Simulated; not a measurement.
# Pt: a line through a two-coordinate scan

Aim: follow the energy of Pt (P6_3/mmc, No. 194; 2 atoms in the cell) along one coordinate, lattice constant c, with the other held at lattice constant a (and b) = 2.534 Å.

This is Pt in the hcp structure; at room conditions it is fcc.

Method: DFT PBEsol, scalar-relativistic, plane waves, PAW.

17 further runs of the same task are left out: 1 that didn't finish, 16 set aside as unsound or not needed.

## (1) Starting point

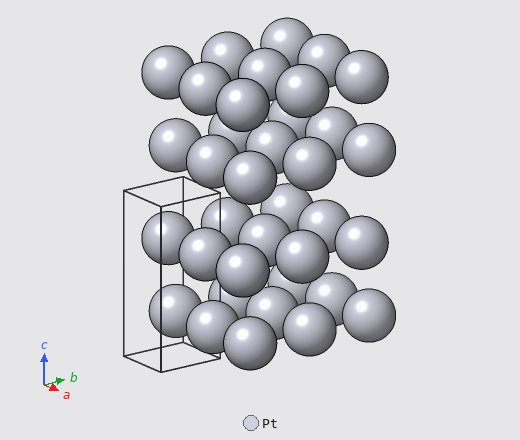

Start, viewed slightly off an axis; platinum light grey. 3×3×2 cells are drawn.

Structure file:

```xyz
2
Lattice="2.7252 0.0000 0.0000 -1.3626 2.3601 0.0000 0.0000 0.0000 4.7069" Properties=species:S:1:pos:R:3 pbc="T T T"
Pt    1.3626    0.7867    3.5302
Pt    0.0000    1.5734    1.1767
```

It goes back to an entry of the Materials Project, which need not be the stable form.

It is the result of an earlier relaxation at this level (volume 15.14 Å³/atom; gap on the mesh: none (metal)).

## (2) Plan of the line

The energy is mapped over the lattice constants a and c of the conventional cell.

- lattice constant a (and b): 7 values from 2.534 to 2.916 Å
- lattice constant c: 7 values from 4.472 to 4.942 Å

Nothing else is relaxed (symmetry fixes all fractional coordinates). Energies count from the relaxed crystal. Points are written as (first, second).

## (3) Grid point (2.534 Å, 4.472 Å)

input.yaml reads:

```yaml
crystal:
  lattice:
    - [2.5344, 0.0, 0.0]
    - [-1.2672, 2.1948547833, 0.0]
    - [0.0, 0.0, 4.4716]
  atoms:
    - { symbol: Pt, position: [0.6666666667, 0.3333333333, 0.75] }
    - { symbol: Pt, position: [0.3333333333, 0.6666666667, 0.25] }
basis:
  ecutwfc: 420
kpoints:
  mp_grid: { grid: [18, 18, 10] }
hamiltonian:
  xc: pbesol
scf:
  occupations: { method: gaussian, width: 0.15 }
output:
  forces: true
  stress: true
  eigenvalues: true
```

Run with:

```bash
> dft run input.yaml --threads 1 --pin off --max-ram 2048MiB --backend cpu --events-out ev --progress --plain --runs-dir out
```

What it wrote:

```text
Warning: RAYON_NUM_THREADS=1 ignored (pool sized by the plan → 1); use --threads N
Engine: dft, aarch64-unknown-linux-gnu
Pseudopotentials: kind: paw
Pseudopotential: Pt, paw, valence charge 18, recommended cutoff 420 eV (normal), Pt.paw
Functional definition: PBEsol
  exchange = pbesol_x
  correlation = pbesol_c
Crystal: 2 atoms, lattice volume = 24.874 Å³
Basis set: ecut = 420 eV, 513 PW (Γ), exchange–correlation on 36×36×60 points (8 copies of the dense FFT grid, shifted against one another)
Bands: 22, of which v1, the nominal top of the filled ones, is band 18 counted from 1 (17 counted from 0)
Symmetry: 24 space group operations
Space group: P63/mmc (ITA 194), of the structure as read, at distance tolerance 2.9e-5 Å
k-points: 222 of 3240
Non-local potential: Pt, projectors of the file, l = 0: 3, l = 1: 2, l = 2: 2, l = 3: 1
PAW form: soft (Blöchl's): semilocal exchange-correlation on the pseudo side does not see the compensation charge
PAW frozen core: Pt, regenerated for the run's functional, and the local potential with it (the file was generated under x = pbe(κ = 0.804, μ = 0.2195149727645171), c = pbe(β = 0.06672455060314922))
PAW one-centre angular grid: Pt, 590 points (default); XC on 64 Gauss nodes
Initial density: superposition of atomic densities (neutral atoms: chi_scale 0, normalization atom), corrected by the library's trained network
Initial wavefunctions: pseudopotential atomic-orbital guess
Functional: x = pbesol(κ = 0.804, μ = 0.12345679012345678), c = pbesol(β = 0.046)
SCF iter   1: F=—  HF=-24766.213335 eV  |F-HF|=—  |Δ(HF+E_count)|=         —  Δρ=1.13e-2  dr2=1.83e-2  ethr=1.77e-3  ⟨swp⟩=5.1  Hψ=20151  notcnv=0
preconditioner: auto → Kerker (q_TF=auto, 2.902 Å⁻¹)  [metal: Δε(μ)=0.001 eV  Ē_g=11.604 eV  σ=0.150 eV  W_gap=0.00  n_scr=10 (ndim 8)  ℏωp=33.3 eV  f_vac=0.000  D(μ)=2.25/eV (n_scr^D=34)]
SCF iter   2: F=—  HF=-24766.209690 eV  |F-HF|=—  |Δ(HF+E_count)|=   3.64e-3  Δρ=5.65e-3  dr2=5.02e-3  ethr=5.08e-5  ⟨swp⟩=1.9  Hψ=7526  notcnv=0
SCF iter   3: F=—  HF=-24766.207902 eV  |F-HF|=—  |Δ(HF+E_count)|=   1.79e-3  Δρ=8.57e-4  dr2=1.14e-4  ethr=1.39e-5  ⟨swp⟩=2.1  Hψ=7210  notcnv=0
SCF iter   4: F=—  HF=-24766.207891 eV  |F-HF|=—  |Δ(HF+E_count)|=   1.11e-5  Δρ=1.13e-4  dr2=1.95e-6  ethr=3.17e-7  ⟨swp⟩=2.3  Hψ=7128  notcnv=0
SCF iter   5: F=—  HF=-24766.207905 eV  |F-HF|=—  |Δ(HF+E_count)|=   1.40e-5  Δρ=3.11e-5  dr2=1.58e-7  ethr=5.43e-9  ⟨swp⟩=2.5  Hψ=8652  notcnv=0
SCF iter   6: F=-24766.207905 eV  HF=-24766.207905 eV  |F-HF|=5.17e-10  |Δ(HF+E_count)|=   4.48e-8  Δρ=5.58e-6  dr2=4.30e-9  ethr=2.78e-10  ⟨swp⟩=4.9  Hψ=18906  notcnv=0
SCF 1 converged in 6 iterations: F = -24766.207905 eV  dr2 = 4.30e-9
SCF converged after 6 iterations
Free energy (F): -24766.207905 eV
Harris-Foulkes:  -24766.207905 eV  (|F-HF|=5.17e-10)
Internal energy: -24766.181666 eV  (E = F + TS)
E sigma→0 (E₀):  -24766.194786 eV
Entropy (-TS):   -0.026238 eV (-13.119 meV/atom)
Fermi energy:    29.782639 eV
--- Per-component energies (eV) ---
  E_band       = -63.908741
  E_kinetic    = 1297.097109
  E_local      = -2426.256373  (includes V_loc(G=0)·N_el)
  E_nonlocal   = 407.377306
  E_hartree    = 929.236761
  E_xc         = -528.385660
  E_vxc        = -615.009340  (∫ρ·V_xc dr)
  E_paw        = -18635.094344  (= ΣΔE_a)
  E_vpaw       = -585.590655  (= ΣTr[D̂ρ^β])
  E_aug_tail   = 0.000371  (compensation charges beyond the density's cutoff)
  E_ewald      = -5810.730799
  E_core_change = 0.573962  (= ΣΔE_core)
  E_smearing   = -0.026238  (= −TS)
  E_closure    = 0.000000  (closes the sum)
  Σ components = -24766.207905   (vs F -24766.207905, Δ=0.00e0)
--- Forces (eV/Å), atoms counted from 1 ---
  atom   1  Pt    -0.00000000    -0.00000000    -0.00000000
  atom   2  Pt    -0.00000000     0.00000000     0.00000000
  max |Σ_I F_I| component: 2.78e-17 eV/Å
--- Stress (GPa, compression-positive) ---
      102.953583       0.000000      -0.000000
        0.000000     102.953583      -0.000000
       -0.000000      -0.000000      77.870345
  P = ⅓ Tr σ = 94.5925 GPa (945.925 kbar)
--- Band table (eV; the first three rows and the last of 222) ---
  k-point 0: bands = ["-69.5164", "-69.4582", "-24.0348", "-23.3949", "-23.3949", "-23.3108", "-23.3108", "-23.2598", "17.2126", "19.9416", "23.8171", "24.7454", "24.7454", "25.2646", "25.2646", "27.2691", "27.2691", "27.7650", "29.4915", "29.4915", "36.0101", "44.2259"]
  k-point 1: bands = ["-69.5150", "-69.4596", "-24.0165", "-23.3928", "-23.3928", "-23.3129", "-23.3129", "-23.2795", "17.3192", "19.9414", "23.7892", "24.7316", "24.7316", "25.2311", "25.2311", "27.3523", "27.3549", "27.3549", "29.4685", "29.4685", "36.5697", "43.8120"]
  k-point 2: bands = ["-69.5108", "-69.4638", "-23.9633", "-23.3869", "-23.3869", "-23.3364", "-23.3189", "-23.3189", "17.6279", "19.9256", "23.7204", "24.7041", "24.7041", "25.1401", "25.1401", "26.3960", "27.5909", "27.5909", "29.3905", "29.3905", "37.9678", "43.3950"]
  k-point 221: bands = ["-69.3963", "-69.3963", "-24.0892", "-24.0892", "-24.0195", "-24.0195", "-23.4305", "-23.4305", "22.4125", "22.4125", "23.1863", "23.1863", "24.4810", "24.4810", "26.1265", "26.1265", "29.5354", "29.5354", "37.6543", "37.6543", "38.1225", "38.1225"]
```

Run time: 9.1 s. Hardware: 1 thread of Arm Neoverse N1, shared host; peak memory 0.35 GiB.

Energy on the map's scale: 663 meV/atom.

## (4) Grid point (2.534 Å, 4.550 Å)

input.yaml: that of step 3 with these lines changed.

```diff
@@ -4,3 +4,3 @@
     - [-1.2672, 2.1948547833, 0.0]
-    - [0.0, 0.0, 4.4716]
+    - [0.0, 0.0, 4.55]
   atoms:
```

Run with:

```bash
> dft run input.yaml --threads 1 --pin off --max-ram 2048MiB --backend cpu --events-out ev --progress --plain --runs-dir out
```

What it wrote:

```text
Warning: RAYON_NUM_THREADS=1 ignored (pool sized by the plan → 1); use --threads N
Engine: dft, aarch64-unknown-linux-gnu
Pseudopotentials: kind: paw
Pseudopotential: Pt, paw, valence charge 18, recommended cutoff 420 eV (normal), Pt.paw
Functional definition: PBEsol
  exchange = pbesol_x
  correlation = pbesol_c
Crystal: 2 atoms, lattice volume = 25.310 Å³
Basis set: ecut = 420 eV, 513 PW (Γ), exchange–correlation on 36×36×64 points (8 copies of the dense FFT grid, shifted against one another)
Bands: 22, of which v1, the nominal top of the filled ones, is band 18 counted from 1 (17 counted from 0)
Symmetry: 24 space group operations
Space group: P63/mmc (ITA 194), of the structure as read, at distance tolerance 2.9e-5 Å
k-points: 222 of 3240
Non-local potential: Pt, projectors of the file, l = 0: 3, l = 1: 2, l = 2: 2, l = 3: 1
PAW form: soft (Blöchl's): semilocal exchange-correlation on the pseudo side does not see the compensation charge
PAW frozen core: Pt, regenerated for the run's functional, and the local potential with it (the file was generated under x = pbe(κ = 0.804, μ = 0.2195149727645171), c = pbe(β = 0.06672455060314922))
PAW one-centre angular grid: Pt, 590 points (default); XC on 64 Gauss nodes
Initial density: superposition of atomic densities (neutral atoms: chi_scale 0, normalization atom), corrected by the library's trained network
Initial wavefunctions: pseudopotential atomic-orbital guess
Functional: x = pbesol(κ = 0.804, μ = 0.12345679012345678), c = pbesol(β = 0.046)
SCF iter   1: F=—  HF=-24766.401645 eV  |F-HF|=—  |Δ(HF+E_count)|=         —  Δρ=1.06e-2  dr2=1.70e-2  ethr=1.77e-3  ⟨swp⟩=5.0  Hψ=19850  notcnv=0
preconditioner: auto → Kerker (q_TF=auto, 2.893 Å⁻¹)  [metal: Δε(μ)=0.004 eV  Ē_g=11.411 eV  σ=0.150 eV  W_gap=0.01  n_scr=10 (ndim 8)  ℏωp=33.0 eV  f_vac=0.000  D(μ)=2.18/eV (n_scr^D=22)]
SCF iter   2: F=—  HF=-24766.398701 eV  |F-HF|=—  |Δ(HF+E_count)|=   2.94e-3  Δρ=5.33e-3  dr2=4.72e-3  ethr=4.73e-5  ⟨swp⟩=2.0  Hψ=7769  notcnv=0
SCF iter   3: F=—  HF=-24766.397077 eV  |F-HF|=—  |Δ(HF+E_count)|=   1.62e-3  Δρ=8.25e-4  dr2=1.13e-4  ethr=1.31e-5  ⟨swp⟩=2.1  Hψ=7130  notcnv=0
SCF iter   4: F=—  HF=-24766.397065 eV  |F-HF|=—  |Δ(HF+E_count)|=   1.24e-5  Δρ=1.11e-4  dr2=1.82e-6  ethr=3.14e-7  ⟨swp⟩=2.4  Hψ=7135  notcnv=0
SCF iter   5: F=—  HF=-24766.397060 eV  |F-HF|=—  |Δ(HF+E_count)|=   4.30e-6  Δρ=3.13e-5  dr2=1.65e-7  ethr=5.06e-9  ⟨swp⟩=2.2  Hψ=8353  notcnv=0
SCF iter   6: F=-24766.397060 eV  HF=-24766.397060 eV  |F-HF|=2.62e-10  |Δ(HF+E_count)|=   4.80e-8  Δρ=5.52e-6  dr2=4.33e-9  ethr=2.78e-10  ⟨swp⟩=4.8  Hψ=18604  notcnv=0
the search or the solves at the SCF's close seem to have found levels that the self-consistency loop had missed (the run counts 1). By its estimate they hold under 1e-12 electrons; where the run keeps them, the occupations were computed again with them
SCF 1 converged in 6 iterations: F = -24766.397060 eV  dr2 = 4.33e-9
SCF converged after 6 iterations
Free energy (F): -24766.397060 eV
Harris-Foulkes:  -24766.397060 eV  (|F-HF|=2.62e-10)
Internal energy: -24766.371655 eV  (E = F + TS)
E sigma→0 (E₀):  -24766.384358 eV
Entropy (-TS):   -0.025406 eV (-12.703 meV/atom)
Fermi energy:    29.118154 eV
--- Per-component energies (eV) ---
  E_band       = -83.808051
  E_kinetic    = 1295.171458
  E_local      = -2477.842693  (includes V_loc(G=0)·N_el)
  E_nonlocal   = 407.148742
  E_hartree    = 945.571860
  E_xc         = -527.743911
  E_vxc        = -614.161282  (∫ρ·V_xc dr)
  E_paw        = -18634.853818  (= ΣΔE_a)
  E_vpaw       = -585.266923  (= ΣTr[D̂ρ^β])
  E_aug_tail   = 0.000368  (compensation charges beyond the density's cutoff)
  E_ewald      = -5774.397623
  E_core_change = 0.573962  (= ΣΔE_core)
  E_smearing   = -0.025406  (= −TS)
  E_closure    = 0.000000  (closes the sum)
  Σ components = -24766.397060   (vs F -24766.397060, Δ=0.00e0)
--- Forces (eV/Å), atoms counted from 1 ---
  atom   1  Pt    -0.00000000     0.00000000     0.00000000
  atom   2  Pt     0.00000000    -0.00000000     0.00000000
  max |Σ_I F_I| component: 9.25e-18 eV/Å
--- Stress (GPa, compression-positive) ---
       95.321634      -0.000000       0.000000
        0.000000      95.321634       0.000000
        0.000000       0.000000      61.478899
  P = ⅓ Tr σ = 84.0407 GPa (840.407 kbar)
--- Band table (eV; the first three rows and the last of 222) ---
  k-point 0: bands = ["-70.0941", "-70.0454", "-24.5395", "-23.9741", "-23.9741", "-23.9033", "-23.9033", "-23.8515", "16.7833", "19.4405", "23.1587", "24.2150", "24.2150", "24.6814", "24.6814", "26.8495", "26.8495", "27.0437", "28.8731", "28.8731", "34.9438", "43.7394"]
  k-point 1: bands = ["-70.0929", "-70.0466", "-24.5232", "-23.9723", "-23.9723", "-23.9051", "-23.9051", "-23.8689", "16.8839", "19.4360", "23.1370", "24.2056", "24.2056", "24.6532", "24.6532", "26.6464", "26.9238", "26.9238", "28.8487", "28.8487", "35.4864", "43.2368"]
  k-point 2: bands = ["-70.0895", "-70.0501", "-24.4758", "-23.9673", "-23.9673", "-23.9193", "-23.9101", "-23.9101", "17.1754", "19.4084", "23.0854", "24.1877", "24.1877", "24.5763", "24.5763", "25.7282", "27.1300", "27.1300", "28.7692", "28.7692", "36.8409", "42.8115"]
  k-point 221: bands = ["-69.9789", "-69.9789", "-24.6552", "-24.6552", "-24.6038", "-24.6038", "-23.9969", "-23.9969", "22.0159", "22.0159", "22.7261", "22.7261", "23.9396", "23.9396", "25.5129", "25.5129", "28.8815", "28.8815", "36.9787", "36.9787", "37.3500", "37.3500"]
```

Run time: 11 s. Hardware: 1 thread of Arm Neoverse N1, shared host; peak memory 0.36 GiB.

Energy on the map's scale: 568 meV/atom.

## (5) The run at (2.534 Å, 4.628 Å)

input.yaml: that of step 4 with these lines changed.

```diff
@@ -4,3 +4,3 @@
     - [-1.2672, 2.1948547833, 0.0]
-    - [0.0, 0.0, 4.55]
+    - [0.0, 0.0, 4.6285]
   atoms:
```

Run with:

```bash
> dft run input.yaml --threads 1 --pin off --max-ram 2048MiB --backend cpu --events-out ev --progress --plain --runs-dir out
```

What it wrote:

```text
[... 27 lines left out ...]
SCF 1 converged in 6 iterations: F = -24766.544704 eV  dr2 = 4.14e-9
SCF converged after 6 iterations
Free energy (F): -24766.544704 eV
Harris-Foulkes:  -24766.544704 eV  (|F-HF|=9.09e-11)
Internal energy: -24766.520162 eV  (E = F + TS)
E sigma→0 (E₀):  -24766.532433 eV
Entropy (-TS):   -0.024541 eV (-12.271 meV/atom)
Fermi energy:    28.476047 eV
--- Per-component energies (eV) ---
  E_band       = -103.118051
  E_kinetic    = 1293.425213
  E_local      = -2529.805952  (includes V_loc(G=0)·N_el)
  E_nonlocal   = 406.964588
  E_hartree    = 962.329033
  E_xc         = -527.141901
  E_vxc        = -613.365122  (∫ρ·V_xc dr)
  E_paw        = -18634.648235  (= ΣΔE_a)
  E_vpaw       = -584.993600  (= ΣTr[D̂ρ^β])
  E_aug_tail   = 0.000392  (compensation charges beyond the density's cutoff)
  E_ewald      = -5738.217262
  E_core_change = 0.573962  (= ΣΔE_core)
  E_smearing   = -0.024541  (= −TS)
  E_closure    = -0.000000  (closes the sum)
  Σ components = -24766.544704   (vs F -24766.544704, Δ=0.00e0)
--- Forces (eV/Å), atoms counted from 1 ---
  atom   1  Pt     0.00000000    -0.00000000     0.00000000
  atom   2  Pt    -0.00000000     0.00000000     0.00000000
  max |Σ_I F_I| component: 9.25e-18 eV/Å
--- Stress (GPa, compression-positive) ---
       88.536493       0.000000       0.000000
        0.000000      88.536493       0.000000
        0.000000       0.000000      47.200834
  P = ⅓ Tr σ = 74.7579 GPa (747.579 kbar)
--- Band table (eV; the first three rows and the last of 222) ---
  k-point 0: bands = ["-70.6543", "-70.6136", "-25.0327", "-24.5362", "-24.5362", "-24.4768", "-24.4768", "-24.4229", "16.3677", "18.9462", "22.5297", "23.6966", "23.6966", "24.1152", "24.1152", "26.3580", "26.4349", "26.4349", "28.2747", "28.2747", "33.9133", "43.1113"]
  k-point 1: bands = ["-70.6533", "-70.6146", "-25.0182", "-24.5348", "-24.5348", "-24.4782", "-24.4782", "-24.4383", "16.4627", "18.9380", "22.5135", "23.6906", "23.6906", "24.0915", "24.0915", "25.9747", "26.4995", "26.4995", "28.2498", "28.2498", "34.4400", "42.6177"]
  k-point 2: bands = ["-70.6504", "-70.6175", "-24.9761", "-24.5306", "-24.5306", "-24.4829", "-24.4825", "-24.4825", "16.7377", "18.9003", "22.4775", "23.6799", "23.6799", "24.0265", "24.0265", "25.0915", "26.6799", "26.6799", "28.1707", "28.1707", "35.7537", "42.1919"]
  k-point 221: bands = ["-70.5432", "-70.5432", "-25.2081", "-25.2081", "-25.1703", "-25.1703", "-24.5429", "-24.5429", "21.6326", "21.6326", "22.2788", "22.2788", "23.4141", "23.4141", "24.9160", "24.9160", "28.2393", "28.2393", "36.3305", "36.3305", "36.6147", "36.6147"]
```

Run time: 9.1 s. Hardware: 1 thread of Arm Neoverse N1, shared host; peak memory 0.36 GiB.

On the map this point reads 494 meV/atom.

## (6) Grid point (2.534 Å, 4.707 Å)

input.yaml: that of step 5 with these lines changed.

```diff
@@ -4,3 +4,3 @@
     - [-1.2672, 2.1948547833, 0.0]
-    - [0.0, 0.0, 4.6285]
+    - [0.0, 0.0, 4.7069219539]
   atoms:
```

Run with:

```bash
> dft run input.yaml --threads 1 --pin off --max-ram 2048MiB --backend cpu --events-out ev --progress --plain --runs-dir out
```

What it wrote:

```text
Warning: RAYON_NUM_THREADS=1 ignored (pool sized by the plan → 1); use --threads N
Engine: dft, aarch64-unknown-linux-gnu
Pseudopotentials: kind: paw
Pseudopotential: Pt, paw, valence charge 18, recommended cutoff 420 eV (normal), Pt.paw
Functional definition: PBEsol
  exchange = pbesol_x
  correlation = pbesol_c
Crystal: 2 atoms, lattice volume = 26.183 Å³
Basis set: ecut = 420 eV, 513 PW (Γ), exchange–correlation on 36×36×64 points (8 copies of the dense FFT grid, shifted against one another)
Bands: 22, of which v1, the nominal top of the filled ones, is band 18 counted from 1 (17 counted from 0)
Symmetry: 24 space group operations
Space group: P63/mmc (ITA 194), of the structure as read, at distance tolerance 3.0e-5 Å
k-points: 222 of 3240
Non-local potential: Pt, projectors of the file, l = 0: 3, l = 1: 2, l = 2: 2, l = 3: 1
PAW form: soft (Blöchl's): semilocal exchange-correlation on the pseudo side does not see the compensation charge
PAW frozen core: Pt, regenerated for the run's functional, and the local potential with it (the file was generated under x = pbe(κ = 0.804, μ = 0.2195149727645171), c = pbe(β = 0.06672455060314922))
PAW one-centre angular grid: Pt, 590 points (default); XC on 64 Gauss nodes
Initial density: superposition of atomic densities (neutral atoms: chi_scale 0, normalization atom), corrected by the library's trained network
Initial wavefunctions: pseudopotential atomic-orbital guess
Functional: x = pbesol(κ = 0.804, μ = 0.12345679012345678), c = pbesol(β = 0.046)
SCF iter   1: F=—  HF=-24766.659152 eV  |F-HF|=—  |Δ(HF+E_count)|=         —  Δρ=9.30e-3  dr2=1.43e-2  ethr=1.77e-3  ⟨swp⟩=5.1  Hψ=19661  notcnv=0
preconditioner: auto → Kerker (q_TF=auto, 2.877 Å⁻¹)  [metal: Δε(μ)=0.004 eV  Ē_g=11.025 eV  σ=0.150 eV  W_gap=0.01  n_scr=10 (ndim 8)  ℏωp=32.5 eV  f_vac=0.000  D(μ)=1.98/eV (n_scr^D=22)]
SCF iter   2: F=—  HF=-24766.657269 eV  |F-HF|=—  |Δ(HF+E_count)|=   1.88e-3  Δρ=4.74e-3  dr2=4.09e-3  ethr=3.97e-5  ⟨swp⟩=2.0  Hψ=7721  notcnv=0
SCF iter   3: F=—  HF=-24766.655947 eV  |F-HF|=—  |Δ(HF+E_count)|=   1.32e-3  Δρ=7.44e-4  dr2=1.06e-4  ethr=1.14e-5  ⟨swp⟩=2.1  Hψ=7079  notcnv=0
SCF iter   4: F=—  HF=-24766.655932 eV  |F-HF|=—  |Δ(HF+E_count)|=   1.46e-5  Δρ=1.03e-4  dr2=1.46e-6  ethr=2.95e-7  ⟨swp⟩=2.5  Hψ=7117  notcnv=0
SCF iter   5: F=—  HF=-24766.655922 eV  |F-HF|=—  |Δ(HF+E_count)|=   1.09e-5  Δρ=2.99e-5  dr2=1.63e-7  ethr=4.06e-9  ⟨swp⟩=2.2  Hψ=8345  notcnv=0
SCF iter   6: F=-24766.655921 eV  HF=-24766.655921 eV  |F-HF|=2.26e-10  |Δ(HF+E_count)|=   4.36e-8  Δρ=5.17e-6  dr2=4.04e-9  ethr=2.78e-10  ⟨swp⟩=4.8  Hψ=18556  notcnv=0
SCF 1 converged in 6 iterations: F = -24766.655921 eV  dr2 = 4.04e-9
SCF converged after 6 iterations
Free energy (F): -24766.655921 eV
Harris-Foulkes:  -24766.655921 eV  (|F-HF|=2.26e-10)
Internal energy: -24766.632606 eV  (E = F + TS)
E sigma→0 (E₀):  -24766.644264 eV
Entropy (-TS):   -0.023315 eV (-11.658 meV/atom)
Fermi energy:    27.855692 eV
--- Per-component energies (eV) ---
  E_band       = -121.818317
  E_kinetic    = 1291.849611
  E_local      = -2582.044072  (includes V_loc(G=0)·N_el)
  E_nonlocal   = 406.820931
  E_hartree    = 979.471786
  E_xc         = -526.579132
  E_vxc        = -612.620282  (∫ρ·V_xc dr)
  E_paw        = -18634.474765  (= ΣΔE_a)
  E_vpaw       = -584.766427  (= ΣTr[D̂ρ^β])
  E_aug_tail   = 0.000399  (compensation charges beyond the density's cutoff)
  E_ewald      = -5702.251328
  E_core_change = 0.573962  (= ΣΔE_core)
  E_smearing   = -0.023315  (= −TS)
  E_closure    = 0.000000  (closes the sum)
  Σ components = -24766.655921   (vs F -24766.655921, Δ=0.00e0)
--- Forces (eV/Å), atoms counted from 1 ---
  atom   1  Pt     0.00000000     0.00000000    -0.00000000
  atom   2  Pt     0.00000000     0.00000000     0.00000000
  max |Σ_I F_I| component: 2.78e-17 eV/Å
--- Stress (GPa, compression-positive) ---
       82.543415       0.000000      -0.000000
        0.000000      82.543415      -0.000000
       -0.000000      -0.000000      34.768453
  P = ⅓ Tr σ = 66.6184 GPa (666.184 kbar)
--- Band table (eV; the first three rows and the last of 222) ---
  k-point 0: bands = ["-71.1962", "-71.1621", "-25.5146", "-25.0800", "-25.0800", "-25.0301", "-25.0301", "-24.9747", "15.9657", "18.4604", "21.9293", "23.1922", "23.1922", "23.5675", "23.5675", "25.7066", "26.0258", "26.0258", "27.6967", "27.6967", "32.9195", "42.2659"]
  k-point 1: bands = ["-71.1953", "-71.1629", "-25.5018", "-25.0788", "-25.0788", "-25.0313", "-25.0313", "-24.9883", "16.0553", "18.4490", "21.9181", "23.1886", "23.1886", "23.5475", "23.5475", "25.3359", "26.0821", "26.0821", "27.6719", "27.6719", "33.4315", "41.9370"]
  k-point 2: bands = ["-71.1929", "-71.1654", "-25.4644", "-25.0753", "-25.0753", "-25.0349", "-25.0349", "-25.0277", "16.3148", "18.4027", "21.8961", "23.1833", "23.1833", "23.4926", "23.4926", "24.4849", "26.2405", "26.2405", "27.5945", "27.5945", "34.7073", "41.5236"]
  k-point 221: bands = ["-71.0885", "-71.0885", "-25.7455", "-25.7455", "-25.7177", "-25.7177", "-25.0699", "-25.0699", "21.2617", "21.2617", "21.8446", "21.8446", "22.9053", "22.9053", "24.3373", "24.3373", "27.6104", "27.6104", "35.7099", "35.7099", "35.9157", "35.9157"]
```

It took 8.9 s on 1 thread of Arm Neoverse N1, shared host; peak memory 0.36 GiB.

On the map this point reads 439 meV/atom.

(Continued in part 2 of 2.)
